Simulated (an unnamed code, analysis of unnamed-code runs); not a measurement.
**Ga2O3 (R-3c):H_i (+1), local modes and isotope shifts**

Which modes are local to H_i in Ga2O3 (R-3c), and how do they shift with mass?

Method: plane-wave PAW DFT, PBE; finite-displacement force constants among the atoms nearest to a defect, the others at rest; PAW set soft_1, in the unnamed code.

**1. Set-up**

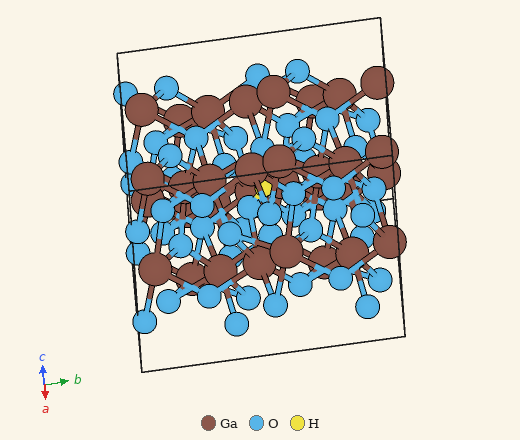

Start, viewed slightly off an axis; gallium brown, oxygen blue, hydrogen yellow. Some periodic images of atoms are drawn too.

The cell holds 81 atoms: 32 Ga, 48 O and 1 H. Cell: a = 10.798 Å, b = 10.798 Å, c = 10.798 Å, α = 55.9°, β = 55.9°, γ = 55.9°. It derives from Ga2O3 (space group R-3c). Nearest the centre at fractional (0.526, 0.352, 0.451): O48 at 0.85 Å, Ga1 at 1.17 Å, H81 at 1.31 Å, O15 at 2.26 Å, O20 at 2.35 Å, O47 at 2.37 Å, O29 at 2.40 Å, Ga53 at 2.45 Å. The cell carries charge +1.

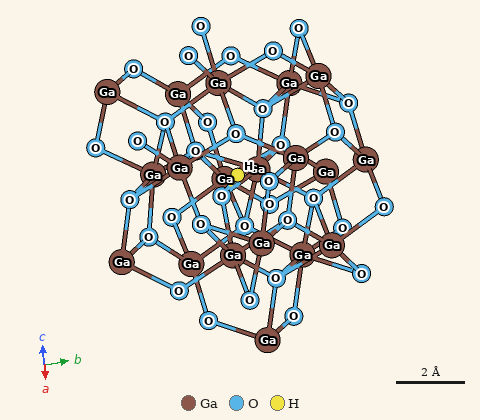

The atoms within 5 Å of the centre.

The cell's shortest repeat is 10.1 Å.

**2. Vibrational modes, charge +1**

Displacing only the atoms next to the defect is far cheaper than the whole cell and serves for modes that stay there; each atom costs up to six self-consistent solves.

The 6 atoms nearest to the defect's light atom are displaced in turn, the others stay at rest.

phon.qp1/input.yaml

```yaml
crystal:
  lattice:
    - [5.05795089, 2.92020934, 9.08261601]
    - [-5.05795089, 2.92020934, 9.08261601]
    - [0.0, -5.84041858, 9.08261604]
  atoms:
    - { symbol: Ga, position: [0.41161756576, 0.43690689434, 0.4168069423] }
    - { symbol: Ga, position: [0.31888784088, 0.31918743693, 0.31923146578] }
[... 6 atom lines left out ...]
    - { symbol: O, position: [0.47283231863, 0.12341225676, 0.27704518349] }
[... 2 atom lines left out ...]
    - { symbol: Ga, position: [0.32257643814, 0.32116875611, 0.81781362261] }
[... 1 atom line left out ...]
    - { symbol: Ga, position: [0.17612575172, 0.1776385974, 0.6778952394] }
    - { symbol: O, position: [0.37430940816, 0.22345747465, 0.52525593] }
[... 3 atom lines left out ...]
    - { symbol: O, position: [0.47667538497, 0.12321137655, 0.77279479524] }
    - { symbol: O, position: [0.27679774372, 0.47309235765, 0.6207974764] }
[... 1 atom line left out ...]
    - { symbol: Ga, position: [0.32100067349, 0.82219947936, 0.32136645521] }
[... 3 atom lines left out ...]
    - { symbol: O, position: [0.2153449317, 0.52785729341, 0.37501137338] }
[... 1 atom line left out ...]
    - { symbol: O, position: [0.12327136559, 0.77763939979, 0.47256967454] }
    - { symbol: O, position: [0.46992121774, 0.62700418326, 0.27388665934] }
[... 3 atom lines left out ...]
    - { symbol: Ga, position: [0.06728625481, 0.57393618214, 0.57357718728] }
    - { symbol: Ga, position: [0.1793590633, 0.67734360965, 0.67533237235] }
    - { symbol: O, position: [0.37630765613, 0.72153215637, 0.52580901273] }
[... 6 atom lines left out ...]
    - { symbol: Ga, position: [0.83248192321, 0.32586100717, 0.31297553947] }
[... 1 atom line left out ...]
    - { symbol: Ga, position: [0.67705143364, 0.17793194589, 0.17951336807] }
    - { symbol: O, position: [0.87332066809, 0.22325642357, 0.02695004316] }
    - { symbol: O, position: [0.71863409225, 0.03437431276, 0.37909352572] }
    - { symbol: O, position: [0.52265388889, 0.37708812692, 0.22000294893] }
    - { symbol: O, position: [0.61684892408, 0.30310048651, 0.46078440534] }
    - { symbol: O, position: [0.97216299967, 0.12643047602, 0.27573182854] }
    - { symbol: O, position: [0.77725033645, 0.47354913641, 0.12290239771] }
[... 2 atom lines left out ...]
    - { symbol: Ga, position: [0.56481526092, 0.06664411826, 0.57924849528] }
    - { symbol: Ga, position: [0.69029206575, 0.16071993969, 0.69204516761] }
    - { symbol: O, position: [0.87431857523, 0.22127578616, 0.5263106506] }
[... 1 atom line left out ...]
    - { symbol: O, position: [0.5338886359, 0.36995837616, 0.70754536265] }
[... 3 atom lines left out ...]
    - { symbol: Ga, position: [0.92584683067, 0.93085542136, 0.42778660654] }
[... 1 atom line left out ...]
    - { symbol: Ga, position: [0.57177592131, 0.5732315577, 0.069478603] }
    - { symbol: Ga, position: [0.67683607324, 0.67828627654, 0.17714923734] }
[... 1 atom line left out ...]
    - { symbol: O, position: [0.72494634902, 0.52796245606, 0.37303870095] }
[... 6 atom lines left out ...]
    - { symbol: Ga, position: [0.57393966401, 0.57391596902, 0.5714010024] }
[... 3 atom lines left out ...]
    - { symbol: O, position: [0.52476232027, 0.87102205432, 0.72591244571] }
[... 2 atom lines left out ...]
    - { symbol: O, position: [0.77380467989, 0.97629777516, 0.62655894264] }
    - { symbol: H, position: [0.57693715515, 0.3642759231, 0.52707079838] }
  host:
    repeats: [2, 2, 2]
    atoms:
      - { symbol: Ga, position: [0.85584135, 0.85584135, 0.85584135] }
      - { symbol: Ga, position: [0.64415865, 0.64415865, 0.64415865] }
      # ... 8 more atoms of the perfect host
total_charge: 1
basis:
  ecutwfc: 420
  xc_grid: 2
hamiltonian:
  xc: pbe
  pseudopotentials: { kind: paw, paw: { folder: soft_1 } }
kpoints:
  mp_grid: { grid: [1, 1, 1] }
scf:
  occupations: { method: fermi_dirac, width: 0.01 }
  max_iter: 80
output: {}
checkpoint:
  read: "../qp1.relax_smeared.run"
  write: "../phon.qp1.run"
  compress: false
  write_wavefunctions: false
  write_every: 100000
phonons:
  supercell: [1, 1, 1]
  displaced_sites: [0, 47, 53, 56, 65, 80]
```

On the command line:

```
dft run input.yaml --threads 4 --pin off --max-ram 11304MiB --backend cpu --events-out ev --progress --plain --runs-dir out
```

Numbers of over 12 decimals in the logs are rounded to 6 here.

Output:

```text
[... repeated set-up lines and file paths are left out, and long positions are rounded to six places ...]
Engine: dft, aarch64-unknown-linux-gnu
Pseudopotentials: kind: paw
Pseudopotential: Ga, paw, valence charge 13, recommended cutoff 420 eV (normal), soft_1/Ga.paw
Pseudopotential: O, paw, valence charge 6, recommended cutoff 420 eV (normal), soft_1/O.paw
Pseudopotential: H, paw, valence charge 1, recommended cutoff 420 eV (normal), soft_1/H.paw
Functional definition: PBE
  parameter kappa = 0.804
  parameter beta = 0.066725
  exchange = pbe_x(kappa = kappa, mu = beta*pi^2/3)
  correlation = pbe_c(beta = beta)
Crystal: 81 atoms, lattice volume = 804.916 Å³
Basis set: ecut = 420 eV, 15679 PW (Γ), exchange–correlation on 150×150×150 points (8 copies of the dense FFT grid, shifted against one another)
Bands: 433, of which v1, the nominal top of the filled ones, is band 352 counted from 1 (351 counted from 0)
Symmetry: 1 space group operations
k-points: 1
Non-local potential: Ga, projectors of the file, l = 0: 2, l = 1: 2, l = 2: 3, l = 3: 1
Non-local potential: O, projectors of the file, l = 0: 2, l = 1: 2, l = 2: 1
Non-local potential: H, projectors of the file, l = 0: 2, l = 1: 1
PAW form: soft (Blöchl's): semilocal exchange-correlation on the pseudo side does not see the compensation charge
PAW one-centre angular grid: Ga, 590 points (default); XC on 64 Gauss nodes
PAW one-centre angular grid: O, 110 points (default); XC on 64 Gauss nodes
PAW one-centre angular grid: H, 110 points (default); XC on 64 Gauss nodes
Initial density: read from a saved state, or passed on in memory by an earlier SCF of this step, an earlier step, the calling program or the single point that the run made first
Initial wavefunctions: those read from a saved state, or passed on in memory by an earlier step or the calling program
Functional: x = pbe(κ = 0.804, μ = 0.219515), c = pbe(β = 0.066725)
iter 1 solved again at ethr=8.86e-12 eV; its pass at ethr=3.10e-3 eV (dr2=6.24e-8 eV) is discarded
SCF iter   1: F=—  HF=-148344.101555 eV  |F-HF|=—  |Δ(HF+E_count)|=         —  Δρ=2.96e-6  dr2=6.23e-8  ethr=8.86e-12  ⟨swp⟩=1.0  Hψ=1201  notcnv=0
preconditioner: auto → Resta (q_TF=auto, 2.668 Å⁻¹)  ε∞=4.8  [insulator: Δε(μ)=2.495 eV  Ē_g=17.819 eV  σ=0.010 eV  W_gap=1.00  n_scr=276 (ndim 8)  ℏωp=34.7 eV  f_vac=0.018  D(μ)=0.00/eV (n_scr^D=0)  ε∞_Penn≈4.8]
SCF iter   2: F=—  HF=-148344.101555 eV  |F-HF|=—  |Δ(HF+E_count)|=   2.07e-9  Δρ=1.45e-6  dr2=2.12e-8  ethr=8.85e-12  ⟨swp⟩=2.0  Hψ=782  notcnv=0
SCF iter   3: F=—  HF=-148344.101555 eV  |F-HF|=—  |Δ(HF+E_count)|=   3.55e-9  Δρ=8.38e-7  dr2=6.86e-9  ethr=3.01e-12  ⟨swp⟩=2.0  Hψ=655  notcnv=0
SCF iter   4: F=—  HF=-148344.101555 eV  |F-HF|=—  |Δ(HF+E_count)|=   1.83e-9  Δρ=2.28e-7  dr2=3.39e-10  ethr=1.00e-12  ⟨swp⟩=2.0  Hψ=785  notcnv=0
SCF iter   5: F=-148344.101555 eV  HF=-148344.101555 eV  |F-HF|=5.82e-11  |Δ(HF+E_count)|=  8.73e-11  Δρ=9.11e-8  dr2=5.56e-11  ethr=1.00e-12  ⟨swp⟩=4.0  Hψ=1442  notcnv=0
SCF 1 converged in 5 iterations: F = -148344.101555 eV  dr2 = 5.56e-11
[...]
SCF 2 converged in 10 iterations: F = -148344.101504 eV  dr2 = 5.35e-13
[...]
SCF 3 converged in 5 iterations: F = -148344.101505 eV  dr2 = 4.33e-12
[...]
SCF 4 converged in 9 iterations: F = -148344.101505 eV  dr2 = 4.42e-12
[...]
SCF 5 converged in 5 iterations: F = -148344.101503 eV  dr2 = 3.79e-12
[...]
SCF 6 converged in 10 iterations: F = -148344.101501 eV  dr2 = 1.59e-12
[...]
SCF 7 converged in 5 iterations: F = -148344.101500 eV  dr2 = 4.08e-12
[...]
SCF 8 converged in 9 iterations: F = -148344.101512 eV  dr2 = 1.54e-12
[...]
SCF 9 converged in 4 iterations: F = -148344.101508 eV  dr2 = 5.53e-12
[...]
SCF 10 converged in 9 iterations: F = -148344.101520 eV  dr2 = 2.54e-12
[...]
SCF 11 converged in 4 iterations: F = -148344.101520 eV  dr2 = 5.30e-12
[...]
SCF 12 converged in 9 iterations: F = -148344.101526 eV  dr2 = 1.13e-12
[...]
SCF 13 converged in 4 iterations: F = -148344.101525 eV  dr2 = 4.24e-12
[...]
SCF 14 converged in 9 iterations: F = -148344.101512 eV  dr2 = 1.69e-12
[...]
SCF 33 converged in 4 iterations: F = -148344.101515 eV  dr2 = 4.49e-12
[...]
SCF 34 converged in 9 iterations: F = -148344.101509 eV  dr2 = 9.05e-13
[...]
SCF 35 converged in 4 iterations: F = -148344.101509 eV  dr2 = 5.22e-12
[...]
SCF 36 converged in 9 iterations: F = -148344.101520 eV  dr2 = 1.02e-12
[...]
SCF 37 converged in 4 iterations: F = -148344.101520 eV  dr2 = 4.93e-12
SCF converged after 5 iterations
Free energy (F): -148344.101555 eV
Harris-Foulkes:  -148344.101555 eV  (|F-HF|=5.82e-11)
Internal energy: -148344.101555 eV  (E = F + TS)
E sigma→0 (E₀):  -148344.101555 eV
Fermi energy:    9.730640 eV
--- Per-component energies (eV) ---
  E_band       = -326.975293
  E_kinetic    = 11690.430718
  E_local      = -52387.337472  (includes V_loc(G=0)·N_el)
  E_nonlocal   = -249.239818
  E_hartree    = 31217.663231
  E_xc         = -5407.388835
  E_vxc        = -6119.716333  (∫ρ·V_xc dr)
  E_paw        = -71881.058414  (= ΣΔE_a)
  E_vpaw       = -15696.467789  (= ΣTr[D̂ρ^β])
  E_aug_tail   = 0.029172  (compensation charges beyond the density's cutoff)
  E_ewald      = -61327.200137
  E_smearing   = -0.000000  (= −TS)
  E_closure    = -0.000000  (closes the sum)
  E_deformation_potential = 17.927546  (in the stress; not in F)
  Σ components = -148344.101555   (vs F -148344.101555, Δ=0.00e0)
--- Forces (eV/Å), atoms counted from 1 ---
  atom   1  Ga    -0.00014836     0.00036686     0.00017033
  atom   2  Ga     0.00009608    -0.00082750     0.00068446
  [... 12 atoms left out ...]
  atom  15  O     -0.00087275     0.00065118     0.00028125
  [... 3 atoms left out ...]
  atom  19  O      0.00011470     0.00086138     0.00036309
  atom  20  O      0.00020750    -0.00079206     0.00079396
  [... 8 atoms left out ...]
  atom  29  O     -0.00040007    -0.00016857     0.00051223
  [... 12 atoms left out ...]
  atom  42  Ga    -0.00085111     0.00012414    -0.00109307
  [... 4 atoms left out ...]
  atom  47  O     -0.00002731     0.00033987     0.00048226
  atom  48  O     -0.00041660     0.00037805     0.00066120
  [... 4 atoms left out ...]
  atom  53  Ga    -0.00050472     0.00027755     0.00137929
  [... 27 atoms left out ...]
  atom  81  H     -0.00064902     0.00047725    -0.00173015
  max |Σ_I F_I| component: 2.86e-6 eV/Å
--- Band table (eV) ---
  k-point 0: bands = ["-10.7451", "-9.9908", "-9.3417", "-9.2835", [... 425 left out ...] "20.2150", "20.2393", "20.2751", "20.3517"]
--- Phonons: 36 displaced members + reference (amplitude 0.0025 Å, Σ member SCF iterations 245) ---
  symmetry images taken by strict's conditions (phonons.symmetry_images: auto; settled by no image being taken that strict refuses)
  force constants formed among 6 of 81 sites (Ga 0, O 47, Ga 53, O 56, O 65, H 80); the other 75 at rest. The modes move the named sites alone.
  the frequencies, the zero-point energy and the sums are of the block with the acoustic sum rule laid on its rows. Row sums over every site: 6.7e-4 eV/Å² at the most
  transpose residual: 3.8e-4 eV/Å²
  largest component of a force at the reference: 1.7e-3 eV/Å on a named site, 1.9e-3 eV/Å on a site at rest
  frequencies among the named sites at Γ of the cell (cm⁻¹): 199.43 214.59 232.00 243.59 252.96 269.14 292.26 317.54 386.60 401.34 437.84 454.08 478.63 537.39 562.60 886.62 1227.98 3130.88
  unstable modes among the named sites: 0
  frequencies as built, with no sum rule (cm⁻¹): 199.43 214.59 232.00 243.59 252.96 269.14 292.25 317.54 386.60 401.34 437.84 454.08 478.63 537.39 562.59 886.63 1227.98 3130.88
  zero-point energy: 0.652496 eV/cell   skipped modes (ω ≤ 0): 0
  not written: the harmonic force-constant file, the file of eigenvectors (these modes' are written with the force constants), the density of states and the dispersion, which are of every site
```

Elapsed: 6.3 min, on 4 threads of Arm Neoverse V2, shared host; peak memory 1.4 GiB.

In the SCF lines HF is the Harris–Foulkes energy and dr2 the Hartree energy of the density residual, in eV; the loop may stop once dr2 is under the threshold and the program's other checks hold. Hψ counts applications of the Hamiltonian.

Frequencies (cm⁻¹): 199, 215, 232, 244, 253, 269, 292, 318, 387, 401, 438, 454, 479, 537, 563, 887, 1228, 3131.

The highest modes, neighbours within 0.3 cm⁻¹ together, with the atoms that hold the largest share of the mass-weighted motion:

| mode (cm⁻¹) | modes | mostly on | share |
| --- | --- | --- | --- |
| 3131 | 1 | H81 | 0.94 |
| 1228 | 1 | H81 | 0.98 |
| 887 | 1 | H81 | 0.89 |
| 563 | 1 | 2 O atoms | 0.97 |
| 537 | 1 | 3 O atoms | 0.97 |
| 479 | 1 | 3 O atoms | 0.94 |
| 454 | 1 | 3 O atoms | 0.96 |
| 438 | 1 | 3 O atoms | 0.96 |
| 401 | 1 | 3 O atoms | 0.96 |
| 387 | 1 | O48 | 0.73 |
| 318 | 1 | 3 O atoms | 0.93 |
| 292 | 1 | Ga54 | 0.45 |

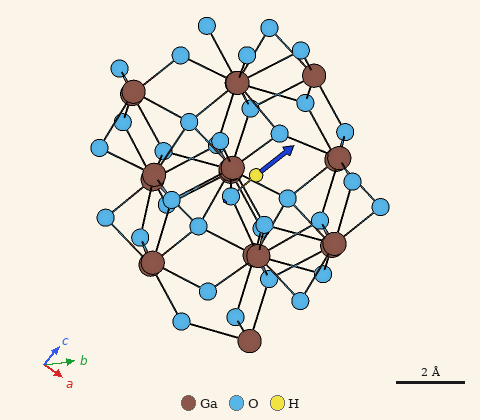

Displacements in the mode at 3131 cm⁻¹; arrows are exaggerated.

The same force constants with one atom's mass changed (harmonic; one of equivalent atoms and modes; a selection: the three modes with most weight on each atom were tried, and rows pass where the shift fits the atom's share). 0.113 u is the muon, whose zero-point motion makes the harmonic value poor.

```csv
atom,mass (u),new mass (u),mode (cm⁻¹),with the new mass (cm⁻¹),old over new
H81,1.008,0.113,3131,9083,0.345
H81,1.008,0.113,1228,3634,0.338
H81,1.008,2.014,3131,2282,1.372
H81,1.008,2.014,1228,878,1.399
H81,1.008,2.014,887,670,1.324
H81,1.008,3.016,3131,1918,1.632
H81,1.008,3.016,1228,727,1.689
H81,1.008,3.016,887,594,1.493
O57,15.999,17.999,563,554,1.015
O48,15.999,17.999,401,392,1.023
O48,15.999,17.999,387,371,1.042
O48,15.999,17.999,318,311,1.022
```

**3. Results**

| Property | Result |
| --- | --- |
| atoms displaced | 6 |
| highest modes | 3131, 1228, 887, 563 cm⁻¹ |
| highest mode lies on | H81, share 0.94 |

The highest mode among the displaced atoms lies at 3131 cm⁻¹, with a share of 0.94 on H81. More than 3 % above the host's highest zone-centre mode (653 cm⁻¹, from a linear-response run of the host's unit cell, which may be at another functional or a lower cutoff, so it is good to some per cent) lie 3131 cm⁻¹ (H81), 1228 cm⁻¹ (H81), 887 cm⁻¹ (H81). A mode above the host's spectrum can't spread into the crystal, and holding atoms can only lower the highest mode, so that one is local unless the host has higher modes off the zone centre. In the relaxed cell the nearest neighbours of H81 are O48 at 1.00 Å, O57 at 1.76 Å and Ga54 at 2.13 Å. Deuterium moves the 3131 cm⁻¹ mode to 2282 cm⁻¹, a ratio of 1.372 against √2 = 1.414 for a hydrogen on a fixed wall. These values are harmonic: anharmonicity lowers a free stretch of hydrogen by some per cent, and for hydrogen in a short hydrogen bond or a bridge it is much larger. Limits: harmonic modes at zero temperature, the far atoms held, one cell of 81 atoms sampled at the zone centre, and PBE's own bond lengths, which move frequencies by a few per cent.

[Logs are printed without paths, hosts, clocks, repeated set-up lines and the standing remarks that a program may print on its own settings, such as how far it seeks lower states.]

[Hosts, paths, dates, database ids (printed as entryN), source tags and the programs' standing remarks are cut or masked in the printed files.]

[For some hosts the program warned that the k-mesh of the response run may be too coarse for force constants and the static dielectric constant; such warnings are not shown here.]
